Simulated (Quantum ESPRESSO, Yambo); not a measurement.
Diamond (Fd-3m, 2 atoms a cell), treated twice.

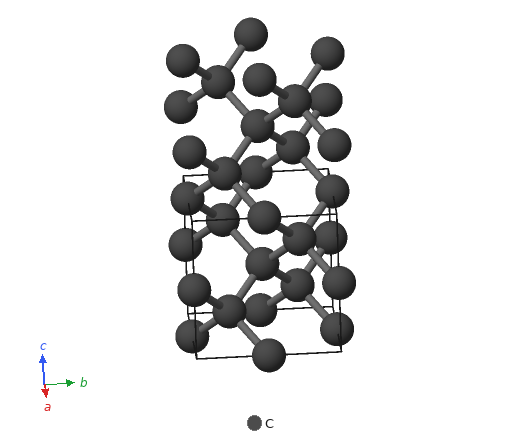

The structure (carbon dark grey). 1×1×2 conventional cells are drawn. Some periodic images of atoms are drawn too.

```xyz
2
Lattice="0.0000 1.7834 1.7834 1.7834 0.0000 1.7834 1.7834 1.7834 0.0000" Properties=species:S:1:pos:R:3 pbc="T T T"
C     0.0000    0.0000    0.0000
C     0.8917    0.8917    0.8917
```

The cell and positions come from the Crystallography Open Database and are kept as given unless a step says otherwise.

The first (Yambo, G0W0 on PBE, norm-conserving files, 10×10×10 mesh, 58 bands, screening to 231.3 eV, Godby-Needs plasmon pole) moved the gap on the mesh from 4.23 eV to 5.47 eV.

Q: What gap does the second give (Yambo, one-shot Hartree-Fock on PBE, norm-conserving files, 10×10×10 mesh, 58 bands, static)?

11.85 eV, that is +6.37 eV from the first. Without screening, exchange opens the gap far too much.

Measured cost of this study's runs, whether or not they are used above (C, 2 atoms, k-mesh 10×10×10, cutoff 74 Ry), all on 8 MPI ranks of Intel Xeon 6975P-C (Granite Rapids), shared host:

| program | run | level | bands | wall time |
| --- | --- | --- | --- | --- |
| Quantum ESPRESSO's pw.x | SCF | PBE | – | 2.4 s |
| Quantum ESPRESSO's pw.x | states at fixed density | PBE | 137 | 9.3 s |

Each time is that of one step. Some steps read the files of earlier runs, which need not all be listed here.

[Paths, hosts, dates, memory and timing lines, banners, echoed tables and standing remarks are left out of the program output.]

[Logs are printed without paths, hosts, clocks, repeated set-up lines and the standing remarks that a program may print on its own settings, such as how far it seeks lower states.]

[Runs of the session that timed out or met a known fault of the program may be left out.]

[Hosts, paths, dates, database ids (printed as entryN), source tags and the programs' standing remarks are cut or masked in the printed files.]

[This study's Quantum ESPRESSO runs used version 7.5.]
